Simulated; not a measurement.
## Collinear magnetic orders of LiCuO2

A self-consistent run ends on one state, which hangs on the start. Several orders of LiCuO2 are therefore started and their energies compared.

Calculated with an electronic-structure code; PBEsol with U = 4.8 eV on Cu d; plane-wave spin-polarised DFT, collinear, default PAW files, self-consistent single point.

## (1) Starting point

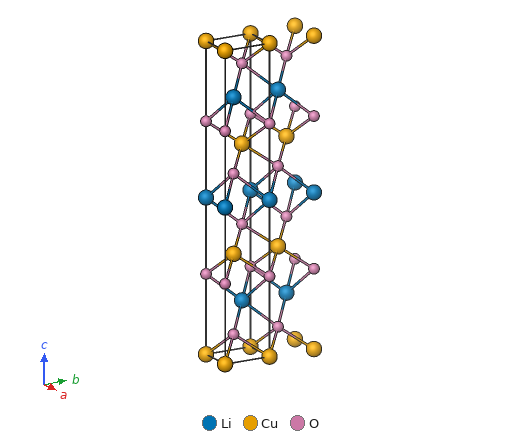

Start, viewed slightly off an axis; lithium blue, copper orange, oxygen pink. 1×2×1 cells are drawn. This picture shows the conventional cell, with its axes. Bonds to atoms that aren't drawn are left out. Some periodic images of atoms are drawn too.

## (2) Run 1 (ferro +)

The first start has every moment pointing the same way.

Contents of input.yaml:

```yaml
crystal:
  lattice:
    - [1.4718471383, 0.8497713415, 4.7785718475]
    - [-1.4718471383, 0.8497713415, 4.7785718475]
    - [0.0, -1.6995426831, 4.7785718475]
  atoms:
    - { symbol: Li, position: [0.5, 0.5, 0.5] }
    - { symbol: Cu, position: [0.0, 0.0, 0.0], spin: 1.0 }
    - { symbol: O, position: [0.743626, 0.743626, 0.743626] }
    - { symbol: O, position: [0.256374, 0.256374, 0.256374] }
magnetization:
  spin_polarized: true
kpoints:
  mp_grid: { grid: [12, 12, 12] }
hamiltonian:
  xc: pbesol
  hubbard: { sites: [{ species: Cu, l: d, u_eff: 4.8 }] }
scf:
  occupations: { method: fermi_dirac, width: 0.1 }
checkpoint:
  write: ground.run
  compress: false
  write_wavefunctions: false
  write_every: 100000
output:
  write_density: true
  write_potential: true
  elf: true
  volumetric_format: npy
```

On the command line:

```bash
$ dft run input.yaml --threads 2 --pin off --max-ram 5120MiB --backend cpu --events-out ev --progress --plain --runs-dir out
```

Numbers of over 12 decimals in the logs are rounded to 6 here.

Output:

```text
basis.fft_grid_basis auto: the FFT boxes are laid along the combinations [[1, -1, 0], [0, 1, 0], [0, -1, 1]] of the cell's own vectors, 2.944, 5.072 and 2.944 Å long. The dense box has 20×36×20 points. Along the cell's own vectors, as sized, it would have 36×36×36, 3.24 times as many. Of the 12 symmetry operations that the crystal satisfies within crystal.symmetry.tolerance (time reversal apart; of a slab, those that [...]
Li: projections on atomic orbitals take those of the free atom 1s2 2s1, of charge +0.00 (hamiltonian.pseudopotentials.projection_atoms); the dataset's partial waves leave at most 8.9e-11 of an orbital's norm unspanned inside its sphere
Cu: projections on atomic orbitals take those of the free atom [Ne] 3s2 3p6 3d10 4s1, of charge +0.00 (hamiltonian.pseudopotentials.projection_atoms); the dataset's partial waves leave at most 2.0e-6 of an orbital's norm unspanned inside its sphere
O: projections on atomic orbitals take those of the free atom [He] 2s2 2p4, of charge +0.00 (hamiltonian.pseudopotentials.projection_atoms); the dataset's partial waves leave at most 1.9e-8 of an orbital's norm unspanned inside its sphere
Engine: dft, aarch64-unknown-linux-gnu
Pseudopotentials: kind: paw
Pseudopotential: Li, paw, valence charge 3, recommended cutoff 420 eV (normal), Li.paw
Pseudopotential: Cu, paw, valence charge 19, recommended cutoff 420 eV (normal), Cu.paw
Pseudopotential: O, paw, valence charge 6, recommended cutoff 420 eV (normal), O.paw
Functional definition: PBEsol
  exchange = pbesol_x
  correlation = pbesol_c
Crystal: 4 atoms, lattice volume = 35.860 Å³
Basis set: ecut = 420 eV, 681 PW (Γ), FFT grids on a1−a2, a2, −a2+a3
Bands: 22, of which v1, the nominal top of the filled ones, is band 17 counted from 1 (16 counted from 0)
Symmetry: 12 space group operations
Space group: R-3m (ITA 166), of the structure as read, at distance tolerance 3.3e-5 Å
Magnetic group: BNS 166.97 (UNI 1327), of the structure as read, at distance tolerance 3.3e-5 Å
k-points: 189 of 1728
Non-local potential: Li, projectors of the file, l = 0: 3, l = 1: 2, l = 2: 1
Non-local potential: Cu, projectors of the file, l = 0: 3, l = 1: 2, l = 2: 3, l = 3: 1
Non-local potential: O, projectors of the file, l = 0: 2, l = 1: 2, l = 2: 1
PAW form: soft (Blöchl's): semilocal exchange-correlation on the pseudo side does not see the compensation charge
PAW frozen core: Cu, regenerated for the run's functional, and the local potential with it (the file was generated under x = pbe(κ = 0.804, μ = 0.219515), c = pbe(β = 0.066725))
PAW frozen core: O, regenerated for the run's functional, and the local potential with it (the file was generated under x = pbe(κ = 0.804, μ = 0.219515), c = pbe(β = 0.066725))
PAW one-centre angular grid: Li, 110 points (default); XC on 64 Gauss nodes
PAW one-centre angular grid: Cu, 590 points (default); XC on 64 Gauss nodes
PAW one-centre angular grid: O, 110 points (default); XC on 64 Gauss nodes
Initial density: superposition of atomic densities (chi_scale 0.1, normalization cell, long waves kept (reshape's long-wave potential 0.14 eV rms))
Starting moments: Σ|m| = 1 μB on 1 of 4 sites
Initial wavefunctions: pseudopotential atomic-orbital guess
Functional: x = pbesol(κ = 0.804, μ = 0.123457), c = pbesol(β = 0.046)
SCF iter   1: F=—  HF=-7911.401074 eV  |F-HF|=—  |Δ(HF+E_count)|=         —  Δρ=1.37e-1 (↑3.12e-2 ↓1.37e-1)  dr2=5.13e0  dr2_m=1.54e0  M=0.414 μB ∫|m|=0.421 μB  β_m=0.30  ethr=3.10e-3  ⟨swp⟩=4.4  Hψ=30798  notcnv=0
preconditioner: auto → Kerker (q_TF=auto, 2.704 Å⁻¹)  [metal: Δε(μ)=0.002 eV  Ē_g=14.783 eV  σ=0.100 eV  W_gap=0.00  n_scr=16 (ndim 8)  ℏωp=30.4 eV  f_vac=0.000  D(μ)=3.46/eV (n_scr^D=36)]
spin=Collinear: Kerker preconditioning applied to the charge; magnetization (m = ρ↑ − ρ↓) channel mixes plain (no charge-response kernel on spin).
SCF iter   2: F=—  HF=-7910.647543 eV  |F-HF|=—  |Δ(HF+E_count)|=   7.54e-1  Δρ=3.51e-2 (↑3.51e-2 ↓2.87e-2)  dr2=1.35e-1  dr2_m=2.53e-1  M=0.880 μB ∫|m|=0.884 μB  β_m=0.30  ethr=3.10e-3  ⟨swp⟩=2.0  Hψ=18107  notcnv=0
SCF iter   3: F=—  HF=-7910.801845 eV  |F-HF|=—  |Δ(HF+E_count)|=   1.54e-1  Δρ=2.34e-2 (↑2.15e-2 ↓2.34e-2)  dr2=6.69e-2  dr2_m=1.29e-1  M=1.044 μB ∫|m|=1.051 μB  β_m=0.30  ethr=3.96e-4  ⟨swp⟩=2.0  Hψ=18222  notcnv=0
SCF iter   4: F=—  HF=-7911.074514 eV  |F-HF|=—  |Δ(HF+E_count)|=   2.73e-1  Δρ=2.32e-2 (↑2.24e-2 ↓2.32e-2)  dr2=1.66e-1  dr2_m=1.31e-1  M=1.347 μB ∫|m|=1.356 μB  β_m=1.00  ethr=1.97e-4  ⟨swp⟩=2.0  Hψ=16730  notcnv=0
SCF iter   5: F=—  HF=-7911.180924 eV  |F-HF|=—  |Δ(HF+E_count)|=   1.06e-1  Δρ=2.27e-2 (↑1.38e-2 ↓2.27e-2)  dr2=1.12e-1  dr2_m=9.28e-2  M=1.690 μB ∫|m|=1.718 μB  β_m=1.00  ethr=1.97e-4  ⟨swp⟩=2.0  Hψ=17445  notcnv=0
SCF iter   6: F=—  HF=-7911.201586 eV  |F-HF|=—  |Δ(HF+E_count)|=   2.07e-2  Δρ=1.21e-2 (↑5.64e-3 ↓1.21e-2)  dr2=3.56e-2  dr2_m=1.39e-2  M=1.798 μB ∫|m|=1.842 μB  β_m=0.30  ethr=1.97e-4  ⟨swp⟩=2.3  Hψ=15691  notcnv=0
SCF iter   7: F=—  HF=-7911.268983 eV  |F-HF|=—  |Δ(HF+E_count)|=   6.74e-2  Δρ=8.23e-3 (↑8.23e-3 ↓6.71e-3)  dr2=2.88e-3  dr2_m=1.80e-2  M=1.874 μB ∫|m|=1.923 μB  β_m=1.00  ethr=1.05e-4  ⟨swp⟩=2.0  Hψ=15076  notcnv=0
SCF iter   8: F=—  HF=-7911.300824 eV  |F-HF|=—  |Δ(HF+E_count)|=   3.18e-2  Δρ=4.05e-3 (↑4.05e-3 ↓2.70e-3)  dr2=3.81e-3  dr2_m=2.19e-3  M=1.918 μB ∫|m|=1.978 μB  β_m=1.00  ethr=8.46e-6  ⟨swp⟩=2.0  Hψ=12511  notcnv=0
SCF iter   9: F=—  HF=-7911.327164 eV  |F-HF|=—  |Δ(HF+E_count)|=   2.63e-2  Δρ=6.46e-3 (↑3.53e-3 ↓6.46e-3)  dr2=2.69e-2  dr2_m=1.10e-3  M=1.931 μB ∫|m|=1.998 μB  β_m=0.30  ethr=8.46e-6  ⟨swp⟩=2.0  Hψ=14962  notcnv=0
Mixer restart at iter 9: flushing history
spin-set hold released at iteration 9 (site moments contracting): the magnetisation degrees of freedom join the quasi-Newton model from the next iteration; the mixer history was flushed
SCF iter  10: F=—  HF=-7911.339542 eV  |F-HF|=—  |Δ(HF+E_count)|=   1.24e-2  Δρ=4.79e-3 (↑2.59e-3 ↓4.79e-3)  dr2=1.93e-3  dr2_m=4.05e-3  M=1.952 μB ∫|m|=2.023 μB  β_m=0.45  ethr=8.46e-6  ⟨swp⟩=2.0  Hψ=16717  notcnv=0
SCF iter  11: F=—  HF=-7911.352866 eV  |F-HF|=—  |Δ(HF+E_count)|=   1.33e-2  Δρ=3.49e-3 (↑2.79e-3 ↓3.49e-3)  dr2=7.59e-4  dr2_m=3.12e-3  M=1.963 μB ∫|m|=2.036 μB  β_m=0.43  ethr=5.69e-6  ⟨swp⟩=2.0  Hψ=15480  notcnv=0
SCF iter  12: F=—  HF=-7911.363276 eV  |F-HF|=—  |Δ(HF+E_count)|=   1.04e-2  Δρ=6.59e-3 (↑7.18e-4 ↓6.59e-3)  dr2=1.19e-2  dr2_m=4.00e-3  M=1.975 μB ∫|m|=2.053 μB  β_m=0.66  ethr=2.23e-6  ⟨swp⟩=2.2  Hψ=14530  notcnv=0
SCF iter  13: F=—  HF=-7911.363889 eV  |F-HF|=—  |Δ(HF+E_count)|=   6.13e-4  Δρ=3.95e-4 (↑3.60e-4 ↓3.95e-4)  dr2=4.97e-4  dr2_m=6.64e-6  M=1.979 μB ∫|m|=2.060 μB  β_m=0.71  ethr=2.23e-6  ⟨swp⟩=2.0  Hψ=15176  notcnv=0
SCF iter  14: F=—  HF=-7911.363893 eV  |F-HF|=—  |Δ(HF+E_count)|=   3.77e-6  Δρ=5.90e-4 (↑1.72e-4 ↓5.90e-4)  dr2=1.19e-4  dr2_m=2.99e-5  M=1.978 μB ∫|m|=2.060 μB  β_m=0.85  ethr=1.46e-6  ⟨swp⟩=2.2  Hψ=12612  notcnv=0
SCF iter  15: F=—  HF=-7911.363919 eV  |F-HF|=—  |Δ(HF+E_count)|=   2.62e-5  Δρ=1.16e-4 (↑7.63e-5 ↓1.16e-4)  dr2=2.02e-5  dr2_m=1.45e-6  M=1.978 μB ∫|m|=2.060 μB  β_m=0.86  ethr=3.50e-7  ⟨swp⟩=2.1  Hψ=11924  notcnv=0
SCF iter  16: F=—  HF=-7911.363922 eV  |F-HF|=—  |Δ(HF+E_count)|=   2.95e-6  Δρ=1.60e-4 (↑3.17e-5 ↓1.60e-4)  dr2=1.50e-5  dr2_m=1.61e-6  M=1.978 μB ∫|m|=2.060 μB  β_m=0.93  ethr=5.93e-8  ⟨swp⟩=2.0  Hψ=11765  notcnv=0
SCF iter  17: F=-7911.363920 eV  HF=-7911.363920 eV  |F-HF|=1.34e-8  |Δ(HF+E_count)|=   2.26e-6  Δρ=7.63e-6 (↑6.38e-6 ↓7.63e-6)  dr2=7.76e-8  dr2_m=3.22e-9  M=1.978 μB ∫|m|=2.060 μB  ethr=2.94e-10  ⟨swp⟩=2.3  Hψ=24879  notcnv=0
SCF 1 converged in 17 iterations: F = -7911.363920 eV  dr2 = 7.76e-8
  greatest PAW one-centre occupation: 1.000 electrons in one spin orbital (limit 2), on the Cu atom at site 1 (counted from 0), in its partial waves of l = 0
SCF converged after 17 iterations
Magnetization: 1.9783 μB (17.9892 up, 16.0108 down)
Absolute magnetization: 2.0570 μB (∫|ρ↑−ρ↓|, with the PAW one-centre terms)
Spin contamination: 0.0047 ħ² per cell (⟨S²⟩ above its minimum at these occupations)
Per-site moments (μB) at R_I (Å): [(0.015546, 0.879147), (0.841308, 0.835824), (0.520110, 0.835824), (0.520110, 0.835824)]
Free energy (F): -7911.363920 eV
Harris-Foulkes:  -7911.363920 eV  (|F-HF|=1.34e-8)
Internal energy: -7911.353681 eV  (E = F + TS)
E sigma→0 (E₀):  -7911.358801 eV
Entropy (-TS):   -0.010239 eV (-2.560 meV/atom)
Fermi energy:    8.145594 eV
--- Per-component energies (eV) ---
  E_band       = -594.593019
  E_kinetic    = 664.308798
  E_local      = -6216.422898  (includes V_loc(G=0)·N_el)
  E_nonlocal   = 449.276905
  E_hartree    = 2679.621444
  E_xc         = -244.271246
  E_vxc        = -314.752102  (∫ρ·V_xc dr)
  E_hubbard    = 1.197081  (on-site DFT+U / exact-exchange correction)
  E_vhub       = -19.729280  (the Hubbard potential's part of the band-sum identity)
  E_paw        = -1942.083461  (= ΣΔE_a)
  E_vpaw       = -516.518528  (= ΣTr[D̂ρ^β])
  E_aug_tail   = 0.005086  (compensation charges beyond the density's cutoff)
  E_ewald      = -3303.262168
  E_core_change = 0.276778  (= ΣΔE_core)
  E_smearing   = -0.010239  (= −TS)
  E_closure    = 0.000000  (closes the sum)
  Σ components = -7911.363920   (vs F -7911.363920, Δ=0.00e0)
--- Band table (eV; the first three rows and the last of 378) ---
  k-point 0 ↑: bands = [... 13 lower, 6.7061, 6.7061, 6.7792, 7.8647, 7.8647, 12.8872, 15.5727, 20.8320, ... 1 higher]
  k-point 1 ↑: bands = [... 13 lower, 6.4787, 6.6845, 6.7973, 7.6015, 7.8103, 13.2054, 15.9308, 20.7529, ... 1 higher]
  k-point 2 ↑: bands = [... 13 lower, 5.9806, 6.5895, 6.6291, 7.1820, 7.6902, 14.0039, 16.8027, 20.5236, ... 1 higher]
  k-point 188 ↓: bands = [... 13 lower, 6.0932, 7.5245, 7.5245, 9.4994, 9.4994, 14.5323, 16.1122, 21.2262, ... 1 higher]
Occupation matrices written to <dir>
```

Run time: 14 s. Hardware: 2 threads of Arm Neoverse V2, shared host; peak memory 0.54 GiB.

The column dr2 measures how far the density is from self-consistency, as an energy; F and HF (Harris–Foulkes) agree once it is small.

Site moment by atom:

| atom | site moment (μB) |
| --- | --- |
| Li1 | 0.016 |
| Cu2 | 0.841 |
| O3 | 0.520 |
| O4 | 0.520 |

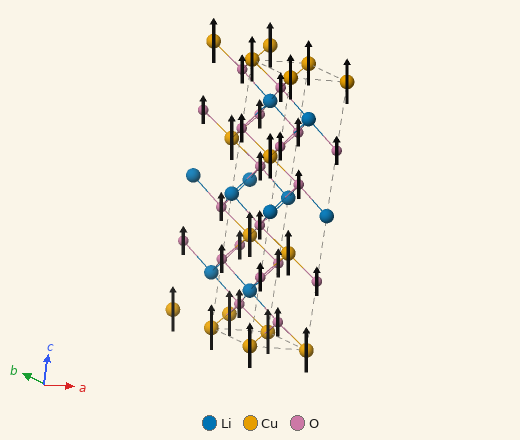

Site moment as arrows, the longest 0.841 μB. Up and down stand for the sign. Arrows give size and sign along the axis of quantisation, drawn up and down the page. Bonds to atoms that aren't drawn are left out. 1×2×1 conventional cells are drawn. Some periodic images of atoms are drawn too.

The run ends ferromagnetic, with moments up to 0.841 μB.

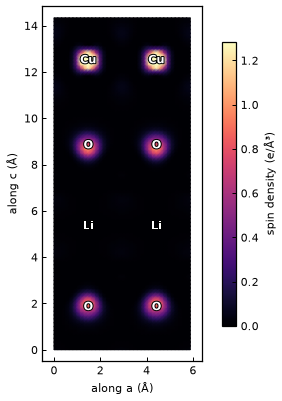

Spin density in the ac plane of the conventional cell at fractional y = 0.000, with atoms of Li and Cu and O within 0.2 Å of it. The map starts off the cell's origin, so that atoms lie inside it.

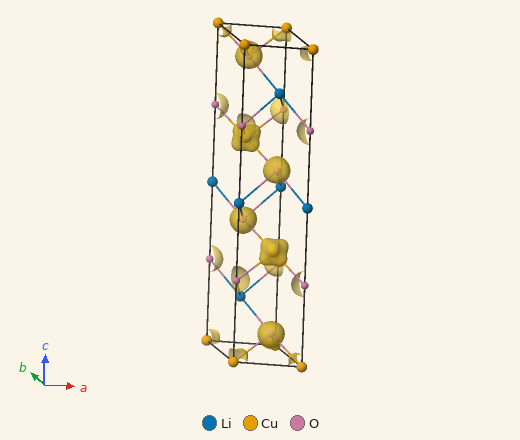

Surface of spin density = 0.2 e/Å³, which holds about 70 % of the integral of its size. Bonds to atoms that aren't drawn are left out.

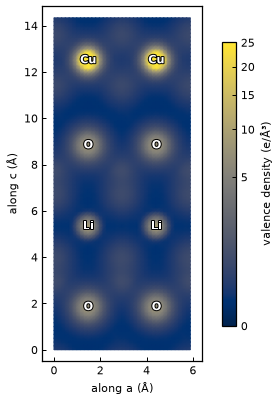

Valence density in the ac plane of the conventional cell at fractional y = 0.000, with atoms of Li and Cu and O within 0.2 Å of it. It is the smooth field of the valence electrons, not physical close to the nuclei. The map starts off the cell's origin, so that atoms lie inside it. The colour scale is stretched toward low values.

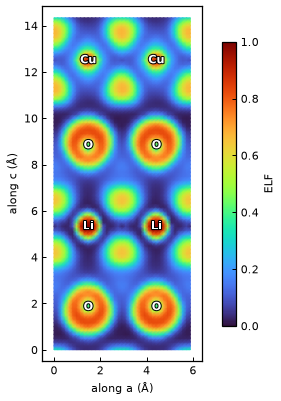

ELF in the ac plane of the conventional cell at fractional y = 0.000, with atoms of Li and Cu and O within 0.2 Å of it. It is the smooth field of the valence electrons, not physical close to the nuclei. The map starts off the cell's origin, so that atoms lie inside it.

## (3) Run 2 (antiferro q=(1/2,1/2,1/2) +−)

Wavevectors q are in fractions of the reciprocal vectors of the first cell as typed.

Opposed moments come next; the k mesh has the same density, so that energies compare.

To compare like with like, the orbital state of the lowest run so far is carried over.

The cell is doubled to 8 atoms to hold this order.

Contents of input.yaml:

```yaml
crystal:
  lattice:
    - [2.9436942766, 1.699542683, 9.557143695]
    - [0.0, 1.699542683, 9.557143695]
    - [1.4718471383, -0.8497713416, 9.557143695]
  atoms:
    - { symbol: Li, position: [0.75, 0.5, 0.5] }
    - { symbol: Li, position: [0.25, 0.5, 0.5] }
    - { symbol: Cu, position: [0.0, 0.0, 0.0], spin: 1.0 }
    - { symbol: Cu, position: [0.5, 0.0, 0.0], spin: -1.0 }
    - { symbol: O, position: [0.628187, 0.743626, 0.743626] }
    - { symbol: O, position: [0.128187, 0.743626, 0.743626] }
    - { symbol: O, position: [0.871813, 0.256374, 0.256374] }
    - { symbol: O, position: [0.371813, 0.256374, 0.256374] }
magnetization:
  spin_polarized: true
kpoints:
  mp_grid: { grid: [6, 12, 12] }
hamiltonian:
  xc: pbesol
  hubbard:
    occupation_matrices:
      a1_more:
        matrix:
          - [0.998, 0.0, 0.0, 0.0, 0.0]
          - [0.0, 0.9957, 0.0, 0.0, 0.0017]
          - [0.0, 0.0, 0.9957, 0.0017, 0.0]
          - [0.0, 0.0, 0.0017, 0.9967, 0.0]
          - [0.0, 0.0017, 0.0, 0.0, 0.9967]
      a1_less:
        matrix:
          - [0.9946, 0.0, 0.0, 0.0, 0.0]
          - [0.0, 0.7549, 0.0, 0.0, 0.1776]
          - [0.0, 0.0, 0.7549, 0.1776, 0.0]
          - [0.0, 0.0, 0.1776, 0.8648, 0.0]
          - [0.0, 0.1776, 0.0, 0.0, 0.8648]
    sites:
      - { site: 2, l: d, u_eff: 4.8, starting_ns: [{ spin: up, occupation_matrix: a1_more }, { spin: down, occupation_matrix: a1_less }] }
      - { site: 3, l: d, u_eff: 4.8, starting_ns: [{ spin: up, occupation_matrix: a1_less }, { spin: down, occupation_matrix: a1_more }] }
scf:
  occupations: { method: fermi_dirac, width: 0.1 }
  lower_state_search: "off"
checkpoint:
  write: ground.run
  compress: false
  write_wavefunctions: false
  write_every: 100000
```

Output:

```text
[...]
Crystal: 8 atoms, lattice volume = 71.721 Å³
Basis set: ecut = 420 eV, 1381 PW (Γ), FFT grids on a1−a3, a2−a3, a3
Bands: 43, of which v1, the nominal top of the filled ones, is band 34 counted from 1 (33 counted from 0)
Symmetry: 12 space group operations
[...]
k-points: 98 of 864
[...]
Starting moments: Σ|m| = 2 μB on 2 of 8 sites
Starting magnetic order: antiferromagnet; a translation exchanges its spin sublattices: spin-degenerate at every k-point
[...]
SCF iter   1: F=—  HF=-15822.368131 eV  |F-HF|=—  |Δ(HF+E_count)|=         —  Δρ=7.82e-2 (↑7.82e-2 ↓7.82e-2)  dr2=6.45e0  dr2_m=1.76e0  M=0.000 μB ∫|m|=1.890 μB  β_m=0.30  ethr=3.10e-3  ⟨swp⟩=5.4  Hψ=14403  notcnv=0  defer=68
[...]
SCF iter  19: F=-15822.770297 eV  HF=-15822.770297 eV  |F-HF|=1.37e-8  |Δ(HF+E_count)|=   2.59e-8  Δρ=2.95e-6 (↑2.95e-6 ↓2.95e-6)  dr2=2.11e-8  dr2_m=2.14e-9  M=0.000 μB ∫|m|=3.979 μB  ethr=1.47e-10  ⟨swp⟩=2.1  Hψ=7943  notcnv=0
SCF 1 converged in 19 iterations: F = -15822.770297 eV  dr2 = 2.11e-8
[...]
SCF converged after 19 iterations
Magnetization: 0.0000 μB (34.0000 up, 34.0000 down)
Absolute magnetization: 3.9724 μB (∫|ρ↑−ρ↓|, with the PAW one-centre terms)
[...]
Per-site moments (μB) at R_I (Å): [(1.5069733637925718e-16, 0.879147), (7.622111517879194e-17, 0.879147), (0.832689, 0.835824), (-0.832689, 0.835824), (0.493589, 0.835824), (-0.493589, 0.835824), (-0.493589, 0.835824), (0.493589, 0.835824)]
Free energy (F): -15822.770297 eV
[...]
Internal energy: -15822.758983 eV  (E = F + TS)
E sigma→0 (E₀):  -15822.764640 eV
Entropy (-TS):   -0.011314 eV (-1.414 meV/atom)
Fermi energy:    8.212841 eV
[...]
--- Specified on-site occupations, and those of the state reported ---
  electrons in the specified blocks: 18.4336 specified, 18.4418 found
  site 2 (l=d) ↓: largest change of an orbital's occupation 0.0021; electrons 4.2340 specified, 4.2387 found; spectral distance 0.0029
  site 3 (l=d) ↑: largest change of an orbital's occupation 0.0021; electrons 4.2340 specified, 4.2387 found; spectral distance 0.0029
[...]
Occupation matrices written to <dir>
```

It took 15 s on 2 threads; peak memory 0.7 GiB; 28 s of CPU time.

Site moment by atom:

| atom | site moment (μB) |
| --- | --- |
| Li1 | 0.000 |
| Li2 | 0.000 |
| Cu3 | 0.833 |
| Cu4 | -0.833 |
| O5 | 0.494 |
| O6 | -0.494 |
| O7 | -0.494 |
| O8 | 0.494 |

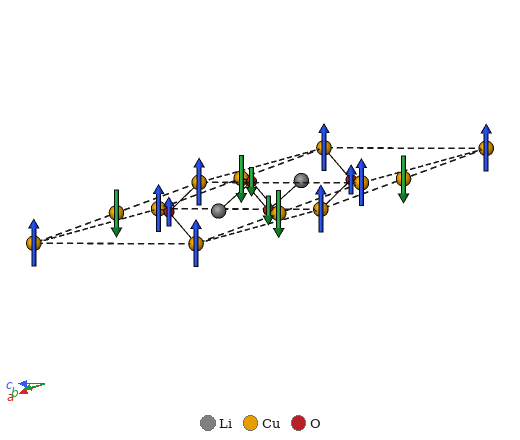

Site moment as arrows, the longest 0.833 μB. Up and down stand for the sign. Arrows give size and sign along the axis of quantisation, drawn up and down the page. The two directions have two colours. Bonds to atoms that aren't drawn are left out. Some periodic images of atoms are drawn too.

The run ends antiferromagnetic, with moments up to 0.833 μB, 5.31 meV an atom below the first run in free energy.

[end of part 1 of 2]

[Logs and program files are shortened in this print: banners, set-up blocks, solver, clock and traceback lines can be left out without a mark of their own.]

[Logs are printed without paths, hosts, clocks, repeated set-up lines and the standing remarks that a program may print on its own settings, such as how far it seeks lower states.]

[Hosts, paths, dates, database ids (printed as entryN), source tags and the programs' standing remarks are cut or masked in the printed files.]

[Where a cell is said to come from a database of computed structures, the database is the Materials Project.]
